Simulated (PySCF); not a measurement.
**diethyl ketone (C5H10O): electronic excitations at several levels of theory**

How much do the electronic excitations of diethyl ketone (C5H10O) (`CCC(=O)CC`) depend on the level of theory, and what does each level cost?

The runs use PySCF 2.14.0, with density-fitted response routines of our own; the level of theory stands in each step. All values are computed, except where a source is named. Atoms count from 0, in the outputs and in this text.

**Measured values to compare with.**

From Muller, Mokrushina, Arlt, J. Chem. Eng. Data 57 (2012) 1231, supporting information: dipole moment (phase not stated) 2.7 D.

NIST CCCBDB Release 22 (SRD 101), experimental polarizabilities reports, for the gas: polarisability 9.93 Å³.

The runs below are set against these values where they give the same quantity.

## 1. The starting structure

16 atoms, charge 0, multiplicity 1; geometry from: MMFF94s. The atoms were then displaced at random by about 0.03 Å, so the start is not that level's minimum.

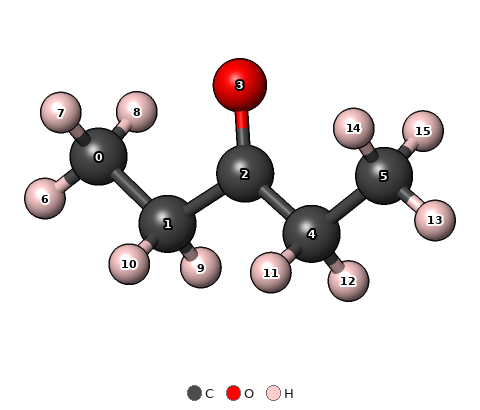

As it starts; carbon dark grey, oxygen red, hydrogen pink, atoms numbered; sticks join atoms by distance.

## 2. Relaxing the molecule at PBE0-D3(BJ)/def2-SVP

The job: settings as JSON, then the geometry in Å.

```
{"job": {"xc": "PBE0", "basis": "def2-SVP", "d3": "d3bj", "grid": 1, "shake": 0.03, "kind": "geom"}, "charge": 0, "multiplicity": 1}
C      2.587150    -0.429520     0.226810
C      1.185160    -0.109880    -0.489540
C     -0.028960    -0.039040     0.458270
O      0.273790    -0.169760     1.686800
C     -1.335190     0.202580    -0.179790
C     -2.460400     0.288960     0.865960
H      3.368890    -0.397640    -0.515110
H      2.796940     0.456190     0.920420
H      2.501430    -1.287790     0.814580
H      0.998610    -0.905450    -1.172630
H      1.225070     0.846480    -0.996190
H     -1.261680     1.177130    -0.667380
H     -1.608890    -0.548360    -0.896310
H     -3.456870     0.467510     0.398770
H     -2.293770     1.042010     1.602680
H     -2.525630    -0.627370     1.445270
```

On the command line:

```console
$ OMP_NUM_THREADS=1 python probes_run.py task.json out
```

This one command runs all jobs of the session in turn.

The program printed:

```text
step   0  E = -271.24679228  max force = 0.086261
step   1  E = -271.26518374  max force = 0.084656
step   2  E = -271.26201884  max force = 0.049391
step   3  E = -271.27147328  max force = 0.019102
step   4  E = -271.27380381  max force = 0.015774
step   5  E = -271.27410867  max force = 0.003388
step   6  E = -271.27413374  max force = 0.000408
step   7  E = -271.27414879  max force = 0.000999
step   8  E = -271.27416702  max force = 0.001734
step   9  E = -271.27419073  max force = 0.001521
step  10  E = -271.27420344  max force = 0.000658
step  11  E = -271.27420720  max force = 0.000110
optimisation converged
```

It took 1.8 min on 1 thread of Intel Xeon Platinum 8175M at 2.50GHz, shared host; peak memory 0.52 GiB.

The steps of the relaxation: (the energy doesn't fall at every step)

| step | energy from step 0 (eV) | largest force component (eV/Å) |
| --- | --- | --- |
| 0 | 0.0000 | 4.4357 |
| 1 | -0.5005 | 4.3532 |
| 2 | -0.4143 | 2.5398 |
| 3 | -0.6716 | 0.9823 |
| 4 | -0.7350 | 0.8111 |
| 5 | -0.7433 | 0.1742 |
| 6 | -0.7440 | 0.0210 |
| 7 | -0.7444 | 0.0514 |
| 8 | -0.7449 | 0.0892 |
| 9 | -0.7455 | 0.0782 |
| 10 | -0.7459 | 0.0338 |
| 11 | -0.7460 | 0.0057 |

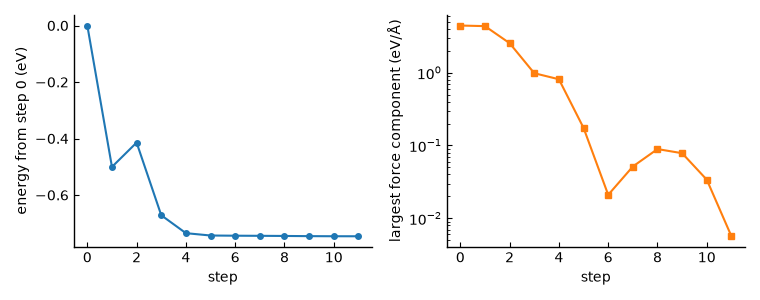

Energy and force, step by step.

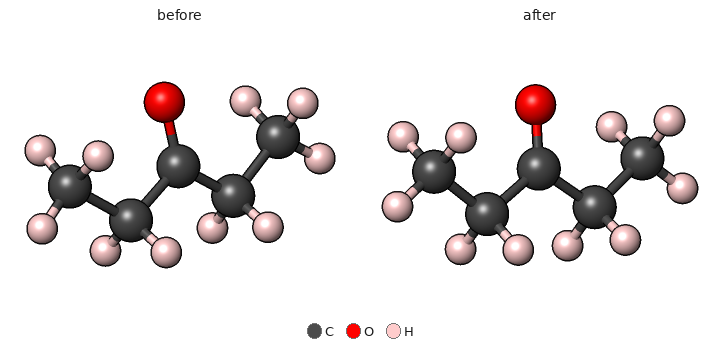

The geometry before (left) and after (right).

Distances of close pairs at the start and the end, largest changes first:

| bond | before (Å) | after (Å) | change (Å) |
| --- | --- | --- | --- |
| C0–C1 | 1.607 | 1.515 | -0.091 |
| C2–O3 | 1.272 | 1.208 | -0.064 |
| C0–H8 | 1.044 | 1.099 | +0.056 |
| C0–H7 | 1.144 | 1.099 | -0.045 |
| C2–C4 | 1.474 | 1.515 | +0.041 |
| C1–H9 | 1.065 | 1.105 | +0.040 |
| C5–H14 | 1.067 | 1.099 | +0.033 |
| C4–H12 | 1.073 | 1.105 | +0.031 |

The final coordinates are the input of the step that follows.

| at the end point | value |
| --- | --- |
| point group (found at 0.08 Å tolerance) | C2 |
| rotational constants (GHz, main isotopes) | 8.980, 1.967, 1.681 |
| dipole moment (D) | 2.59 |

## 3. Ultraviolet spectrum: PBE/def2-SVPD

The job: settings as JSON, then the geometry in Å.

```
{"job": {"kind": "uv", "xc": "PBE", "basis": "def2-SVPD", "ip": true}, "charge": 0, "multiplicity": 1}
C      2.490222    -0.443786     0.574905
C      1.284187    -0.148947    -0.293350
C     -0.009065    -0.033619     0.487815
O     -0.043781    -0.194454     1.684932
C     -1.256127     0.295300    -0.307351
C     -2.516240     0.337121     0.533231
H      3.404140    -0.527427    -0.030713
H      2.639392     0.349144     1.321789
H      2.352855    -1.383044     1.129505
H      1.139462    -0.929055    -1.062563
H      1.415449     0.786637    -0.866341
H     -1.078425     1.260600    -0.815432
H     -1.338554    -0.440276    -1.127474
H     -3.393241     0.591132    -0.079428
H     -2.425700     1.080787     1.337738
H     -2.698922    -0.634063     1.015344
```

With the program's defaults for keys left out, this is: TDDFT PBE/def2-SVPD, vertical, gas phase, core orbitals frozen in the response.

The program printed:

```text
coarse grid: 12720 points
cycle   1  E = -270.9976787077  dE =  3.828e-01  |g| = 9.025e-01  |ddm| = 5.777e+00
cycle   2  E = -269.9104705451  dE =  1.087e+00  |g| = 2.351e+00  |ddm| = 1.035e+01
cycle   3  E = -271.1422615524  dE = -1.232e+00  |g| = 4.109e-01  |ddm| = 1.012e+01
cycle   4  E = -271.1809628719  dE = -3.870e-02  |g| = 1.151e-01  |ddm| = 7.543e-01
cycle   5  E = -271.1838662843  dE = -2.903e-03  |g| = 2.189e-02  |ddm| = 1.794e-01
cycle   6  E = -271.1839950023  dE = -1.287e-04  |g| = 5.639e-03  |ddm| = 7.838e-02
cycle   7  E = -271.1840014966  dE = -6.494e-06  |g| = 2.018e-03  |ddm| = 1.108e-02
final grid: 120968 points
cycle   8  E = -271.2469363450  dE =  3.173e-06  |g| = 2.020e-02  |ddm| = 1.926e-01
cycle   9  E = -271.2464579908  dE =  4.784e-04  |g| = 5.232e-02  |ddm| = 9.498e-02
cycle  10  E = -271.2470113608  dE = -5.534e-04  |g| = 7.772e-03  |ddm| = 7.427e-02
cycle  11  E = -271.2470250687  dE = -1.371e-05  |g| = 3.830e-04  |ddm| = 8.833e-03
cycle  12  E = -271.2470251066  dE = -3.793e-08  |g| = 8.740e-05  |ddm| = 1.152e-03
cycle  13  E = -271.2470251084  dE = -1.780e-09  |g| = 3.167e-05  |ddm| = 2.269e-04
cycle  14  E = -271.2470251087  dE = -2.650e-10  |g| = 5.766e-06  |ddm| = 7.034e-05
converged SCF energy = -271.2470251087

Static polarisability (au): isotropic 67.693, principal 54.898 67.903 80.279

Singlet excitations
state   eV       nm        f      main configurations
  1   4.3285    286.4   0.00000   H->L 1.00
  2   5.4709    226.6   0.00882   H->L+1 1.00
  3   6.2598    198.1   0.00082   H->L+2 0.99
  4   6.3566    195.0   0.00096   H->L+3 1.00
  5   6.8506    181.0   0.03920   H-1->L 0.99
  6   6.9480    178.4   0.00004   H->L+4 0.99
  7   7.1572    173.2   0.00012   H-3->L 0.98
  8   7.1768    172.8   0.00038   H->L+5 1.00
  9   7.2518    171.0   0.01089   H-2->L 0.61, H-6->L 0.21, H->L+6 0.13
 10   7.2690    170.6   0.00223   H-4->L 0.96

Triplet excitations (Tamm-Dancoff, eV): 3.7548 5.4005 6.1110 6.1871
Vertical ionisation energy (delta-SCF) = 9.1509 eV
Vertical electron affinity (delta-SCF) = -1.4526 eV
```

Wall time 3.1 min (1 thread of Intel Xeon Platinum 8175M at 2.50GHz, shared host); peak memory 0.69 GiB.

The orbitals next to the gap, with their largest atomic shares:

| orbital | eV | atoms |
| --- | --- | --- |
| HOMO−3 | -8.64 | C0 20 %, C5 18 %, H6 11 % |
| HOMO−2 | -8.38 | O3 26 %, C1 10 %, C4 10 % |
| HOMO−1 | -8.23 | C5 15 %, C0 15 %, C4 12 % |
| HOMO | -5.64 | O3 62 %, C2 11 %, C1 10 % |
| LUMO | -1.54 | C2 39 %, O3 35 %, C4 6 % |
| LUMO+1 | -0.19 | C1 14 %, C4 14 %, C2 11 % |
| LUMO+2 | 0.57 | C5 15 %, C0 15 %, H13 10 % |

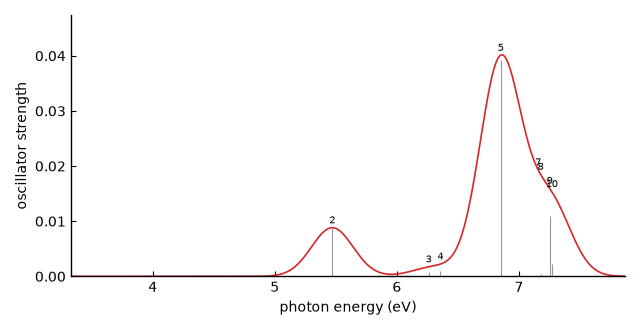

Absorption spectrum from the 10 singlet states computed; above the last one it falls off for lack of states. Lines are broadened to a width of 0.40 eV (Gaussian).

Ground-state properties from the same run:

| property | computed | measured |
| --- | --- | --- |
| dipole moment (D) | 2.71 | 2.70 |
| polarisability (Å³) | 10.03 | 9.93 |
| HOMO–LUMO gap (eV) | 4.10 | – |
| −ε(HOMO) (eV) | 5.64 | – |

Measured: unstated (gas or solution; conformer average); Muller, Mokrushina, Arlt, J. Chem. Eng. Data 57 (2012) 1231, supporting information; gas; NIST CCCBDB Release 22 (SRD 101), experimental polarizabilities.

## 4. TDDFT and polarisability: B3LYP/def2-SVPD

The job, as its differences from that of step 3:

```diff
@@ -1,2 +1,2 @@
-{"job": {"kind": "uv", "xc": "PBE", "basis": "def2-SVPD", "ip": true}, "charge": 0, "multiplicity": 1}
+{"job": {"kind": "uv", "xc": "B3LYP", "basis": "def2-SVPD", "ip": true}, "charge": 0, "multiplicity": 1}
 C      2.490222    -0.443786     0.574905
```

Level: TDDFT B3LYP/def2-SVPD, vertical, gas phase, core orbitals frozen in the response.

The program printed:

```text
coarse grid: 12720 points
cycle   1  E = -271.3922194775  dE =  4.856e-01  |g| = 8.434e-01  |ddm| = 5.791e+00
cycle   2  E = -270.8609801452  dE =  5.312e-01  |g| = 1.814e+00  |ddm| = 4.186e+00
cycle   3  E = -271.5366901290  dE = -6.757e-01  |g| = 2.093e-01  |ddm| = 3.681e+00
cycle   4  E = -271.5465716416  dE = -9.882e-03  |g| = 6.892e-02  |ddm| = 3.612e-01
cycle   5  E = -271.5476900708  dE = -1.118e-03  |g| = 8.699e-03  |ddm| = 1.034e-01
cycle   6  E = -271.5477073658  dE = -1.730e-05  |g| = 2.103e-03  |ddm| = 2.682e-02
cycle   7  E = -271.5477081596  dE = -7.938e-07  |g| = 8.561e-04  |ddm| = 4.912e-03
final grid: 120968 points
cycle   8  E = -271.6060326303  dE = -4.000e-05  |g| = 5.891e-03  |ddm| = 1.425e-01
cycle   9  E = -271.6060204911  dE =  1.214e-05  |g| = 9.652e-03  |ddm| = 2.048e-02
cycle  10  E = -271.6060402839  dE = -1.979e-05  |g| = 2.034e-03  |ddm| = 1.256e-02
cycle  11  E = -271.6060411220  dE = -8.381e-07  |g| = 7.942e-05  |ddm| = 2.538e-03
cycle  12  E = -271.6060411234  dE = -1.439e-09  |g| = 3.507e-05  |ddm| = 3.257e-04
cycle  13  E = -271.6060411237  dE = -2.750e-10  |g| = 1.264e-05  |ddm| = 9.172e-05
converged SCF energy = -271.6060411237

Static polarisability (au): isotropic 65.498, principal 53.888 65.980 76.626

Singlet excitations
state   eV       nm        f      main configurations
  1   4.4987    275.6   0.00000   H->L 0.99
  2   6.2834    197.3   0.00822   H->L+1 0.99
  3   7.1803    172.7   0.00007   H->L+2 0.98
  4   7.2145    171.9   0.00119   H->L+3 0.99
  5   7.7535    159.9   0.00003   H->L+4 0.97
  6   7.8416    158.1   0.04224   H-1->L 0.98
  7   7.9545    155.9   0.00012   H-3->L 0.96
  8   8.0732    153.6   0.00056   H->L+5 0.97
  9   8.0896    153.3   0.00289   H-4->L 0.95
 10   8.2031    151.1   0.01448   H-2->L 0.55, H->L+6 0.34, H-6->L 0.08

Triplet excitations (Tamm-Dancoff, eV): 3.9397 6.1162 6.2038 7.1038
Vertical ionisation energy (delta-SCF) = 9.4163 eV
```

Run time: 72 s. Hardware: 1 thread of Intel Xeon Platinum 8175M at 2.50GHz, shared host; peak memory 0.82 GiB.

This run: HOMO -7.00 eV, LUMO -0.66 eV; lowest singlet 4.50 eV.

## 5. Ultraviolet spectrum: PBE0/def2-SVPD

The job, as its differences from that of step 4:

```diff
@@ -1,2 +1,2 @@
-{"job": {"kind": "uv", "xc": "B3LYP", "basis": "def2-SVPD", "ip": true}, "charge": 0, "multiplicity": 1}
+{"job": {"kind": "uv", "xc": "PBE0", "basis": "def2-SVPD", "ip": true}, "charge": 0, "multiplicity": 1}
 C      2.490222    -0.443786     0.574905
```

Level: TDDFT PBE0/def2-SVPD, vertical, gas phase, core orbitals frozen in the response.

The program printed:

```text
coarse grid: 12720 points
cycle   1  E = -271.1010148475  dE =  5.038e-01  |g| = 7.774e-01  |ddm| = 5.293e+00
cycle   2  E = -270.7169006932  dE =  3.841e-01  |g| = 1.591e+00  |ddm| = 3.722e+00
cycle   3  E = -271.2272295494  dE = -5.103e-01  |g| = 1.613e-01  |ddm| = 3.180e+00
cycle   4  E = -271.2331432769  dE = -5.914e-03  |g| = 5.302e-02  |ddm| = 2.691e-01
cycle   5  E = -271.2338049341  dE = -6.617e-04  |g| = 6.623e-03  |ddm| = 8.959e-02
cycle   6  E = -271.2338144174  dE = -9.483e-06  |g| = 1.799e-03  |ddm| = 1.916e-02
final grid: 120968 points
cycle   7  E = -271.2800751083  dE = -1.708e-05  |g| = 1.257e-02  |ddm| = 1.333e-01
cycle   8  E = -271.2800025550  dE =  7.255e-05  |g| = 2.303e-02  |ddm| = 4.866e-02
cycle   9  E = -271.2801070878  dE = -1.045e-04  |g| = 2.669e-03  |ddm| = 3.203e-02
cycle  10  E = -271.2801086936  dE = -1.606e-06  |g| = 8.645e-05  |ddm| = 3.290e-03
cycle  11  E = -271.2801086954  dE = -1.768e-09  |g| = 3.660e-05  |ddm| = 4.009e-04
cycle  12  E = -271.2801086957  dE = -3.160e-10  |g| = 1.366e-05  |ddm| = 1.058e-04
converged SCF energy = -271.2801086957

Static polarisability (au): isotropic 64.889, principal 53.302 65.318 76.048

Singlet excitations
state   eV       nm        f      main configurations
  1   4.5346    273.4   0.00000   H->L 0.98
  2   6.5764    188.5   0.00827   H->L+1 0.98
  3   7.5136    165.0   0.00125   H->L+3 0.98
  4   7.5225    164.8   0.00002   H->L+2 0.97
  5   8.0337    154.3   0.04545   H-1->L 0.96
  6   8.0443    154.1   0.00100   H->L+4 0.84, H-4->L 0.11
  7   8.1563    152.0   0.00013   H-4->L 0.79, H->L+4 0.13
  8   8.2505    150.3   0.00303   H-3->L 0.87
  9   8.4033    147.5   0.00107   H->L+5 0.97
 10   8.4179    147.3   0.05500   H-2->L 0.79, H-6->L 0.09, H->L+6 0.08

Triplet excitations (Tamm-Dancoff, eV): 3.9279 6.0604 6.4829 7.4379
Vertical ionisation energy (delta-SCF) = 9.3522 eV
```

Run time: 73 s. Hardware: 1 thread of Intel Xeon Platinum 8175M at 2.50GHz, shared host; peak memory 0.86 GiB.

Key values: HOMO -7.23 eV, LUMO -0.37 eV; lowest singlet 4.53 eV.

(Part 1 of 2 ends here.)
